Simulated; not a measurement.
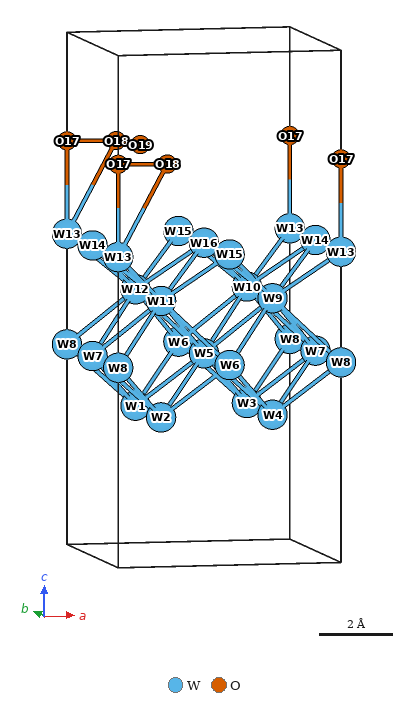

Figure 1. The structure as given in the input (ball-and-stick view of the cell of the calculation, with the vacuum cut short, seen slightly off an axis; atoms are numbered from 1 in the order of the input). An atom can appear more than once, as a periodic image.

**Geometry relaxation, with input and output: W16O3 (part 1 of 4)**

System: W16O3 (slab, 19 atoms in the cell).
Method: DFT PBE+D3(BJ), scalar-relativistic, plane waves, PAW, no spin polarisation.

The structure derives from an entry of the Crystallography Open Database. The input holds or restrains some coordinates. It belongs to a series of runs on one base structure; here: 1 O3 a cell, flat, over a top W site. Figures and captions count atoms from 1; the log counts them from 0 in places.

Output
```
Engine: dft, x86_64-unknown-linux-gnu
Pseudopotentials: kind: paw
Pseudopotential: W, paw, valence charge 14, recommended cutoff 420 eV (normal), W.paw
Pseudopotential: O, paw, valence charge 6, recommended cutoff 420 eV (normal), O.paw
Functional definition: PBE
  parameter kappa = 0.804
  parameter beta = 0.06672455060314922
  exchange = pbe_x(kappa = kappa, mu = beta*pi^2/3)
  correlation = pbe_c(beta = beta)
Crystal: 19 atoms, lattice volume = 907.893 Å³
Basis set: ecut = 420 eV, 17799 PW (Γ), exchange–correlation on 90×90×320 points (8 copies of the dense FFT grid, shifted against one another)
Bands: 146, of which v1, the nominal top of the filled ones, is band 121 counted from 1 (120 counted from 0)
Symmetry: 1 space group operations
Space group: P1 (ITA 1), of the structure as read, at distance tolerance 9.7e-5 Å
k-points: 5 of 9 (time reversal used)
Non-local potential: W, projectors of the file, l = 0: 3, l = 1: 2, l = 2: 2, l = 3: 1
Non-local potential: O, projectors of the file, l = 0: 2, l = 1: 2, l = 2: 1
PAW form: soft (Blöchl's): semilocal exchange-correlation on the pseudo side does not see the compensation charge
PAW one-centre angular grid: W, 590 points (default); XC on 64 Gauss nodes
PAW one-centre angular grid: O, 110 points (default); XC on 64 Gauss nodes
Initial density: superposition of atomic densities (neutral atoms: chi_scale 0, normalization atom), corrected by the library's trained network
Initial wavefunctions: pseudopotential atomic-orbital guess
Functional: x = pbe(κ = 0.804, μ = 0.2195149727645171), c = pbe(β = 0.06672455060314922)
SCF iter   1: F=—  HF=-167838.840495 eV  |F-HF|=—  |Δ(HF+E_count)|=         —  Δρ=8.01e-3  dr2=2.38e0  ethr=1.77e-3  p=-0.233 e·Å  D=-4.65e-2 V/Å  ΔV_dip=1.06 eV  dr2_dipole=6.79e-1  V_vac-E_F(+/−)=5.70/4.64 eV  ⟨swp⟩=9.6  Hψ=3723  notcnv=0
efield: sawtooth ramp at fractional position 0.9909 (placed from the atoms, in the widest stretch of the axis that holds none; the zero of the levels goes with the place), width 0.0400; the density the first Hamiltonian is built on has a dipole p = -0.233 e·Å; the dipole correction subtracts the counter field D = -4.65e-2 V/Å, which shifts the + side's vacuum level by +1.06 eV against the − side's; the planar-averaged density in the ramp window peaks in size at 4.1e-5 e/Å³
preconditioner: auto → LDOS  [metal: Δε(μ)=0.039 eV  Ē_g=4.689 eV  σ=0.100 eV  W_gap=0.21  n_scr=154 (ndim 8)  ℏωp=12.9 eV  f_vac=0.588  D(μ)=25.00/eV (n_scr^D=164)  β→1.0]
SCF iter   2: F=—  HF=-167838.648514 eV  |F-HF|=—  |Δ(HF+E_count)|=   1.92e-1  Δρ=3.06e-3  dr2=2.28e-1  ethr=9.83e-4  p=-0.284 e·Å  D=-5.66e-2 V/Å  ΔV_dip=1.29 eV  dr2_dipole=9.47e-3  V_vac-E_F(+/−)=5.59/4.31 eV  ⟨swp⟩=2.4  Hψ=1045  notcnv=0  defer=85
SCF iter   3: F=—  HF=-167838.671710 eV  |F-HF|=—  |Δ(HF+E_count)|=   2.32e-2  Δρ=1.58e-3  dr2=8.81e-2  ethr=9.44e-5  p=-0.304 e·Å  D=-6.06e-2 V/Å  ΔV_dip=1.38 eV  dr2_dipole=7.91e-7  V_vac-E_F(+/−)=5.64/4.26 eV  ⟨swp⟩=2.0  Hψ=1107  notcnv=0  defer=85
SCF iter   4: F=—  HF=-167838.665762 eV  |F-HF|=—  |Δ(HF+E_count)|=   5.95e-3  Δρ=6.48e-4  dr2=5.11e-3  ethr=3.64e-5  p=-0.309 e·Å  D=-6.17e-2 V/Å  ΔV_dip=1.40 eV  dr2_dipole=2.97e-4  V_vac-E_F(+/−)=5.64/4.24 eV  ⟨swp⟩=2.0  Hψ=899  notcnv=0  defer=85
SCF iter   5: F=—  HF=-167838.664921 eV  |F-HF|=—  |Δ(HF+E_count)|=   8.41e-4  Δρ=4.26e-4  dr2=1.92e-3  ethr=2.11e-6  p=-0.313 e·Å  D=-6.24e-2 V/Å  ΔV_dip=1.42 eV  dr2_dipole=8.55e-6  V_vac-E_F(+/−)=5.63/4.22 eV  ⟨swp⟩=3.2  Hψ=1206  notcnv=0  defer=78
SCF iter   6: F=—  HF=-167838.664936 eV  |F-HF|=—  |Δ(HF+E_count)|=   1.42e-5  Δρ=2.82e-4  dr2=6.83e-4  ethr=7.92e-7  p=-0.314 e·Å  D=-6.26e-2 V/Å  ΔV_dip=1.42 eV  dr2_dipole=3.14e-6  V_vac-E_F(+/−)=5.63/4.21 eV  ⟨swp⟩=2.0  Hψ=872  notcnv=0  defer=78
SCF iter   7: F=—  HF=-167838.665027 eV  |F-HF|=—  |Δ(HF+E_count)|=   9.12e-5  Δρ=1.58e-4  dr2=2.43e-4  ethr=2.82e-7  p=-0.315 e·Å  D=-6.28e-2 V/Å  ΔV_dip=1.43 eV  dr2_dipole=1.75e-6  V_vac-E_F(+/−)=5.63/4.21 eV  ⟨swp⟩=2.0  Hψ=927  notcnv=0  defer=78
SCF iter   8: F=—  HF=-167838.665100 eV  |F-HF|=—  |Δ(HF+E_count)|=   7.34e-5  Δρ=7.20e-5  dr2=6.76e-5  ethr=1.00e-7  p=-0.315 e·Å  D=-6.28e-2 V/Å  ΔV_dip=1.43 eV  dr2_dipole=3.28e-8  V_vac-E_F(+/−)=5.64/4.21 eV  ⟨swp⟩=2.6  Hψ=938  notcnv=0  defer=78
SCF iter   9: F=-167838.665133 eV  HF=-167838.665129 eV  |F-HF|=4.54e-6  |Δ(HF+E_count)|=   2.83e-5  Δρ=2.44e-5  dr2=7.87e-6  ethr=1.65e-8  p=-0.315 e·Å  D=-6.28e-2 V/Å  ΔV_dip=1.43 eV  dr2_dipole=1.03e-7  V_vac-E_F(+/−)=5.64/4.21 eV  ⟨swp⟩=70.4  Hψ=9638  notcnv=0
SCF 1 converged in 9 iterations: F = -167838.665133 eV  dr2 = 7.87e-6
  greatest PAW one-centre occupation: 1.000 electrons in one spin orbital (limit 2), on the W atom at site 6 (counted from 0), in its partial waves of l = 0
relax step   1: F+E_penalty+E_count = -167838.66513312 eV  Δ(F+E_penalty+E_count) = +0.000e0 eV  max|allowed force component| = 4.322e0 eV/Å  Δτ_max = 0.0000 Å  (9 SCF iters, dr2 threshold 4.00e-5 eV, accepted)
Initial density: handed on by an earlier stage of this run
Initial wavefunctions: those handed on with the density
iter 1 solved again at ethr=5.24e-4 eV; its pass at ethr=3.10e-3 eV (dr2=1.27e0 eV) is discarded
SCF iter   1: F=—  HF=-167839.780130 eV  |F-HF|=—  |Δ(HF+E_count)|=         —  Δρ=1.16e-2  dr2=1.31e0  ethr=5.24e-4  p=-0.315 e·Å  D=-6.28e-2 V/Å  ΔV_dip=1.43 eV  dr2_dipole=1.58e-1  V_vac-E_F(+/−)=5.63/4.20 eV  ⟨swp⟩=1.8  Hψ=2556  notcnv=0  defer=67
efield: sawtooth ramp at fractional position 0.9909 (handed on by an earlier solve), width 0.0400; the density the first Hamiltonian is built on has a dipole p = -0.315 e·Å; the dipole correction subtracts the counter field D = -6.28e-2 V/Å, which shifts the + side's vacuum level by +1.43 eV against the − side's; the planar-averaged density in the ramp window peaks in size at 2.2e-6 e/Å³
preconditioner: auto → LDOS  [metal: Δε(μ)=0.032 eV  Ē_g=4.624 eV  σ=0.100 eV  W_gap=0.18  n_scr=154 (ndim 8)  ℏωp=12.9 eV  f_vac=0.589  D(μ)=14.34/eV (n_scr^D=76)  β→1.0]
SCF iter   2: F=—  HF=-167839.699384 eV  |F-HF|=—  |Δ(HF+E_count)|=   8.07e-2  Δρ=3.92e-3  dr2=3.63e-1  ethr=5.24e-4  p=-0.320 e·Å  D=-6.37e-2 V/Å  ΔV_dip=1.45 eV  dr2_dipole=2.86e-2  V_vac-E_F(+/−)=5.66/4.22 eV  ⟨swp⟩=2.2  Hψ=1129  notcnv=0  defer=67
SCF iter   3: F=—  HF=-167839.696102 eV  |F-HF|=—  |Δ(HF+E_count)|=   3.28e-3  Δρ=2.32e-3  dr2=1.81e-1  ethr=1.50e-4  p=-0.320 e·Å  D=-6.38e-2 V/Å  ΔV_dip=1.45 eV  dr2_dipole=5.74e-3  V_vac-E_F(+/−)=5.65/4.20 eV  ⟨swp⟩=2.2  Hψ=1256  notcnv=0  defer=70
SCF iter   4: F=—  HF=-167839.686193 eV  |F-HF|=—  |Δ(HF+E_count)|=   9.91e-3  Δρ=7.92e-4  dr2=1.14e-2  ethr=7.50e-5  p=-0.326 e·Å  D=-6.49e-2 V/Å  ΔV_dip=1.48 eV  dr2_dipole=1.00e-4  V_vac-E_F(+/−)=5.66/4.19 eV  ⟨swp⟩=2.0  Hψ=910  notcnv=0  defer=70
SCF iter   5: F=—  HF=-167839.684618 eV  |F-HF|=—  |Δ(HF+E_count)|=   1.58e-3  Δρ=3.38e-4  dr2=2.38e-3  ethr=4.73e-6  p=-0.326 e·Å  D=-6.50e-2 V/Å  ΔV_dip=1.48 eV  dr2_dipole=1.82e-5  V_vac-E_F(+/−)=5.67/4.19 eV  ⟨swp⟩=2.2  Hψ=1199  notcnv=0  defer=70
SCF iter   6: F=—  HF=-167839.685171 eV  |F-HF|=—  |Δ(HF+E_count)|=   5.53e-4  Δρ=1.22e-4  dr2=1.50e-4  ethr=9.83e-7  p=-0.327 e·Å  D=-6.51e-2 V/Å  ΔV_dip=1.48 eV  dr2_dipole=1.70e-6  V_vac-E_F(+/−)=5.67/4.19 eV  ⟨swp⟩=2.0  Hψ=924  notcnv=0  defer=71
SCF iter   7: F=—  HF=-167839.685337 eV  |F-HF|=—  |Δ(HF+E_count)|=   1.67e-4  Δρ=6.43e-5  dr2=4.02e-5  ethr=6.19e-8  p=-0.327 e·Å  D=-6.51e-2 V/Å  ΔV_dip=1.48 eV  dr2_dipole=7.90e-7  V_vac-E_F(+/−)=5.67/4.19 eV  ⟨swp⟩=2.6  Hψ=1280  notcnv=0  defer=71
SCF iter   8: F=-167839.685370 eV  HF=-167839.685356 eV  |F-HF|=1.32e-5  |Δ(HF+E_count)|=   1.91e-5  Δρ=3.72e-5  dr2=1.21e-5  ethr=1.66e-8  p=-0.326 e·Å  D=-6.51e-2 V/Å  ΔV_dip=1.48 eV  dr2_dipole=7.23e-9  V_vac-E_F(+/−)=5.67/4.19 eV  ⟨swp⟩=28.8  Hψ=8875  notcnv=0
SCF 2 converged in 8 iterations: F = -167839.685370 eV  dr2 = 1.21e-5
  greatest PAW one-centre occupation: 1.000 electrons in one spin orbital (limit 2), on the W atom at site 7 (counted from 0), in its partial waves of l = 0
relax step   2: F+E_penalty+E_count = -167839.68536958 eV  Δ(F+E_penalty+E_count) = -1.020e0 eV  max|allowed force component| = 2.593e0 eV/Å  Δτ_max = 0.1949 Å  (8 SCF iters, dr2 threshold 1.00e-4 eV, accepted)
[... from here on the SCF iterations and repeated set-up lines of each step are left out, up to the last step ...]
SCF 3 converged in 8 iterations: F = -167840.486781 eV  dr2 = 4.84e-7
relax step   3: F+E_penalty+E_count = -167840.48678088 eV  Δ(F+E_penalty+E_count) = -8.014e-1 eV  max|allowed force component| = 2.477e0 eV/Å  Δτ_max = 0.1932 Å  (8 SCF iters, dr2 threshold 1.00e-4 eV, accepted)
SCF 4 converged in 7 iterations: F = -167841.021295 eV  dr2 = 2.68e-5
relax step   4: F+E_penalty+E_count = -167841.02129508 eV  Δ(F+E_penalty+E_count) = -5.345e-1 eV  max|allowed force component| = 3.374e0 eV/Å  Δτ_max = 0.1948 Å  (7 SCF iters, dr2 threshold 1.00e-4 eV, accepted)
SCF 5 converged in 8 iterations: F = -167842.159890 eV  dr2 = 9.16e-6
relax step   5: F+E_penalty+E_count = -167842.15989009 eV  Δ(F+E_penalty+E_count) = -1.139e0 eV  max|allowed force component| = 3.626e0 eV/Å  Δτ_max = 0.1949 Å  (8 SCF iters, dr2 threshold 1.00e-4 eV, accepted)
SCF 6 converged in 8 iterations: F = -167843.354618 eV  dr2 = 2.08e-5
relax step   6: F+E_penalty+E_count = -167843.35461785 eV  Δ(F+E_penalty+E_count) = -1.195e0 eV  max|allowed force component| = 2.117e0 eV/Å  Δτ_max = 0.1951 Å  (8 SCF iters, dr2 threshold 1.00e-4 eV, accepted)
SCF 7 converged in 6 iterations: F = -167844.506004 eV  dr2 = 6.02e-5
relax step   7: F+E_penalty+E_count = -167844.50600379 eV  Δ(F+E_penalty+E_count) = -1.151e0 eV  max|allowed force component| = 1.341e0 eV/Å  Δτ_max = 0.1962 Å  (6 SCF iters, dr2 threshold 1.00e-4 eV, accepted)
SCF 8 converged in 7 iterations: F = -167845.010045 eV  dr2 = 1.36e-5
relax step   8: F+E_penalty+E_count = -167845.01004464 eV  Δ(F+E_penalty+E_count) = -5.040e-1 eV  max|allowed force component| = 1.629e0 eV/Å  Δτ_max = 0.1944 Å  (7 SCF iters, dr2 threshold 1.00e-4 eV, accepted)
SCF 9 converged in 7 iterations: F = -167845.407033 eV  dr2 = 2.33e-5
relax step   9: F+E_penalty+E_count = -167845.40703256 eV  Δ(F+E_penalty+E_count) = -3.970e-1 eV  max|allowed force component| = 1.626e0 eV/Å  Δτ_max = 0.2000 Å  (7 SCF iters, dr2 threshold 1.00e-4 eV, accepted)
SCF 10 converged in 6 iterations: F = -167845.867821 eV  dr2 = 1.25e-5
relax step  10: F+E_penalty+E_count = -167845.86782143 eV  Δ(F+E_penalty+E_count) = -4.608e-1 eV  max|allowed force component| = 1.052e0 eV/Å  Δτ_max = 0.1947 Å  (6 SCF iters, dr2 threshold 1.00e-4 eV, accepted)
SCF 11 converged in 8 iterations: F = -167846.298523 eV  dr2 = 1.66e-5
relax step  11: F+E_penalty+E_count = -167846.29852301 eV  Δ(F+E_penalty+E_count) = -4.307e-1 eV  max|allowed force component| = 2.599e0 eV/Å  Δτ_max = 0.2000 Å  (8 SCF iters, dr2 threshold 1.00e-4 eV, accepted)
SCF 12 converged in 7 iterations: F = -167847.233380 eV  dr2 = 2.81e-5
relax step  12: F+E_penalty+E_count = -167847.23337962 eV  Δ(F+E_penalty+E_count) = -9.349e-1 eV  max|allowed force component| = 4.899e0 eV/Å  Δτ_max = 0.1949 Å  (7 SCF iters, dr2 threshold 1.00e-4 eV, accepted)
SCF 13 converged in 5 iterations: F = -167848.652539 eV  dr2 = 5.89e-5
relax step  13: F+E_penalty+E_count = -167848.65253930 eV  Δ(F+E_penalty+E_count) = -1.419e0 eV  max|allowed force component| = 3.904e0 eV/Å  Δτ_max = 0.1995 Å  (5 SCF iters, dr2 threshold 1.00e-4 eV, accepted)
SCF 14 converged in 6 iterations: F = -167848.929500 eV  dr2 = 4.51e-5
relax step  14: F+E_penalty+E_count = -167848.92949967 eV  Δ(F+E_penalty+E_count) = -2.770e-1 eV  max|allowed force component| = 4.473e0 eV/Å  Δτ_max = 0.1927 Å  (6 SCF iters, dr2 threshold 1.00e-4 eV, accepted)
SCF 15 converged in 6 iterations: F = -167849.819290 eV  dr2 = 2.40e-5
relax step  15: F+E_penalty+E_count = -167849.81929024 eV  Δ(F+E_penalty+E_count) = -8.898e-1 eV  max|allowed force component| = 7.748e-1 eV/Å  Δτ_max = 0.1923 Å  (6 SCF iters, dr2 threshold 1.00e-4 eV, accepted)
SCF 16 converged in 6 iterations: F = -167850.038896 eV  dr2 = 2.92e-5
relax step  16: F+E_penalty+E_count = -167850.03889621 eV  Δ(F+E_penalty+E_count) = -2.196e-1 eV  max|allowed force component| = 1.614e0 eV/Å  Δτ_max = 0.1951 Å  (6 SCF iters, dr2 threshold 3.75e-5 eV, accepted)
SCF 17 converged in 6 iterations: F = -167850.176722 eV  dr2 = 7.36e-6
relax step  17: F+E_penalty+E_count = -167850.17672186 eV  Δ(F+E_penalty+E_count) = -1.378e-1 eV  max|allowed force component| = 1.809e0 eV/Å  Δτ_max = 0.1964 Å  (6 SCF iters, dr2 threshold 1.00e-4 eV, accepted)
SCF 18 converged in 6 iterations: F = -167850.271209 eV  dr2 = 2.99e-5
relax step  18: F+E_penalty+E_count = -167850.27120890 eV  Δ(F+E_penalty+E_count) = -9.449e-2 eV  max|allowed force component| = 8.386e-1 eV/Å  Δτ_max = 0.1943 Å  (6 SCF iters, dr2 threshold 1.00e-4 eV, accepted)
SCF 19 converged in 5 iterations: F = -167850.313829 eV  dr2 = 4.84e-5
relax step  19: F+E_penalty+E_count = -167850.31382941 eV  Δ(F+E_penalty+E_count) = -4.262e-2 eV  max|allowed force component| = 1.697e-1 eV/Å  Δτ_max = 0.2000 Å  (5 SCF iters, dr2 threshold 1.00e-4 eV, accepted)
SCF 20 converged in 7 iterations: F = -167850.319003 eV  dr2 = 1.34e-6
relax step  20: F+E_penalty+E_count = -167850.31900298 eV  Δ(F+E_penalty+E_count) = -5.174e-3 eV  max|allowed force component| = 1.636e-1 eV/Å  Δτ_max = 0.0857 Å  (7 SCF iters, dr2 threshold 1.80e-6 eV, accepted)
SCF 21 converged in 6 iterations: F = -167850.319976 eV  dr2 = 1.09e-6
relax step  21: F+E_penalty+E_count = -167850.31997568 eV  Δ(F+E_penalty+E_count) = -9.727e-4 eV  max|allowed force component| = 1.653e-1 eV/Å  Δτ_max = 0.1181 Å  (6 SCF iters, dr2 threshold 1.67e-6 eV, accepted)
SCF 22 converged in 5 iterations: F = -167850.321824 eV  dr2 = 2.91e-6
relax step  22: F+E_penalty+E_count = -167850.32182416 eV  Δ(F+E_penalty+E_count) = -1.848e-3 eV  max|allowed force component| = 1.891e-1 eV/Å  Δτ_max = 0.0789 Å  (5 SCF iters, dr2 threshold 2.54e-5 eV, accepted)
SCF 23 converged in 5 iterations: F = -167850.323012 eV  dr2 = 7.34e-6
relax step  23: F+E_penalty+E_count = -167850.32301160 eV  Δ(F+E_penalty+E_count) = -1.187e-3 eV  max|allowed force component| = 2.361e-2 eV/Å  Δτ_max = 0.0144 Å  (5 SCF iters, dr2 threshold 3.58e-5 eV, accepted)
iter 1 solved again at ethr=3.04e-9 eV; its pass at ethr=3.10e-3 eV (dr2=7.34e-6 eV) is discarded
SCF iter   1: F=—  HF=-167850.322993 eV  |F-HF|=—  |Δ(HF+E_count)|=         —  Δρ=2.01e-5  dr2=7.35e-6  ethr=3.04e-9  p=-0.381 e·Å  D=-7.59e-2 V/Å  ΔV_dip=1.72 eV  dr2_dipole=5.13e-7  V_vac-E_F(+/−)=5.92/4.20 eV  ⟨swp⟩=1.0  Hψ=1720  notcnv=0
efield: sawtooth ramp at fractional position 0.9909 (handed on by an earlier solve), width 0.0400; the density the first Hamiltonian is built on has a dipole p = -0.381 e·Å; the dipole correction subtracts the counter field D = -7.59e-2 V/Å, which shifts the + side's vacuum level by +1.72 eV against the − side's; the planar-averaged density in the ramp window peaks in size at 1.0e-6 e/Å³
preconditioner: auto → LDOS  [metal: Δε(μ)=0.079 eV  Ē_g=5.387 eV  σ=0.100 eV  W_gap=0.42  n_scr=154 (ndim 8)  ℏωp=13.2 eV  f_vac=0.600  D(μ)=13.04/eV (n_scr^D=66)  β→1.0]
SCF iter   2: F=—  HF=-167850.323017 eV  |F-HF|=—  |Δ(HF+E_count)|=   2.44e-5  Δρ=1.11e-5  dr2=3.10e-6  ethr=3.04e-9  p=-0.381 e·Å  D=-7.58e-2 V/Å  ΔV_dip=1.72 eV  dr2_dipole=9.08e-8  V_vac-E_F(+/−)=5.92/4.20 eV  ⟨swp⟩=2.0  Hψ=1165  notcnv=0
SCF iter   3: F=—  HF=-167850.323017 eV  |F-HF|=—  |Δ(HF+E_count)|=   2.62e-8  Δρ=6.86e-6  dr2=1.32e-6  ethr=1.28e-9  p=-0.381 e·Å  D=-7.58e-2 V/Å  ΔV_dip=1.72 eV  dr2_dipole=2.16e-8  V_vac-E_F(+/−)=5.92/4.20 eV  ⟨swp⟩=2.0  Hψ=1012  notcnv=0
SCF iter   4: F=—  HF=-167850.323018 eV  |F-HF|=—  |Δ(HF+E_count)|=   1.53e-7  Δρ=3.05e-6  dr2=1.86e-7  ethr=5.46e-10  p=-0.381 e·Å  D=-7.58e-2 V/Å  ΔV_dip=1.72 eV  dr2_dipole=9.95e-9  V_vac-E_F(+/−)=5.92/4.20 eV  ⟨swp⟩=2.0  Hψ=902  notcnv=0
SCF iter   5: F=-167850.323018 eV  HF=-167850.323018 eV  |F-HF|=8.53e-9  |Δ(HF+E_count)|=   9.82e-8  Δρ=9.12e-7  dr2=2.07e-8  ethr=4.13e-11  p=-0.381 e·Å  D=-7.58e-2 V/Å  ΔV_dip=1.72 eV  dr2_dipole=8.78e-10  V_vac-E_F(+/−)=5.92/4.20 eV  ⟨swp⟩=12.2  Hψ=5718  notcnv=0
SCF 24 converged in 5 iterations: F = -167850.323018 eV  dr2 = 2.07e-8
relax step  24: F+E_penalty+E_count = -167850.32301770 eV  Δ(F+E_penalty+E_count) = -6.106e-6 eV  max|allowed force component| = 2.325e-2 eV/Å  Δτ_max = 0.0000 Å  (5 SCF iters, accepted)
```

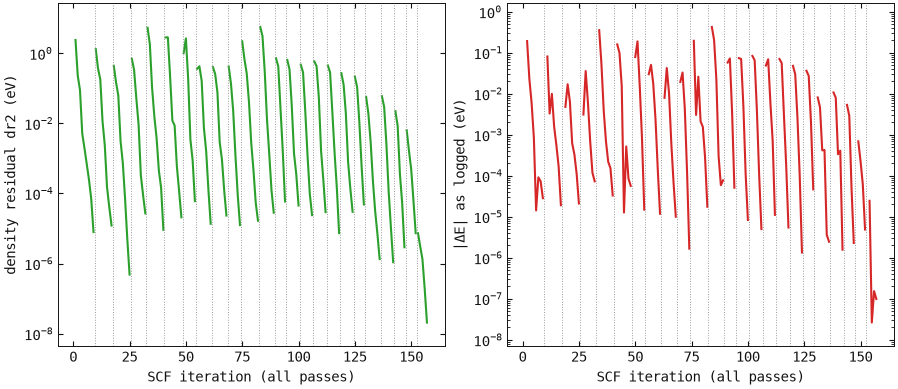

Figure 2. Convergence of the self-consistent field: density residual dr2 and size of the energy change against the SCF iteration. The dotted lines part the SCF passes of the relaxation: geometry steps, rejected trials and re-solves on a re-selected basis. The 24 passes take 5 to 9 iterations each, 157 in all.

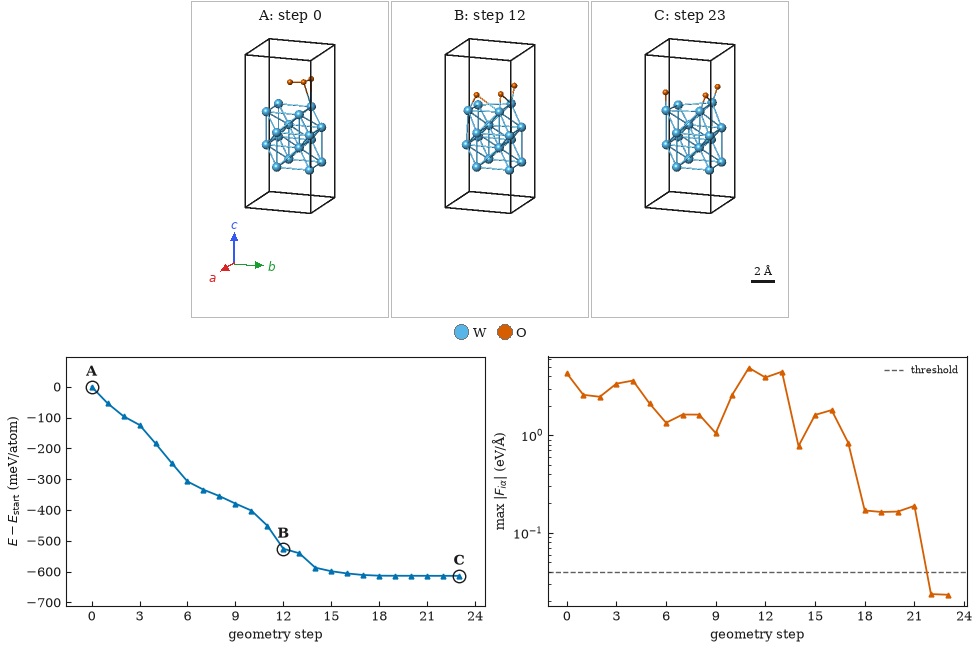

Figure 3. Frames of the restrained relaxation (ball-and-stick view of the cell of the calculation, with the vacuum cut short (origin shifted), seen slightly off an axis) above the curves, on which the letters mark them (the first geometry is step 0 here and step 1 in the log).

Timing: the PBE+D3(BJ) relaxation behind this (19 atoms in its input) took 19 min on 4 threads of Intel Xeon at 2.5 GHz (Skylake/Cascade Lake), with a peak memory of 2.7 GiB. Command: `dft run input.yaml --threads 4 --pin off --max-ram 10240MiB --backend cpu --events-out ev --progress --plain --runs-dir out`. The host was shared with other jobs. The program was a development build.
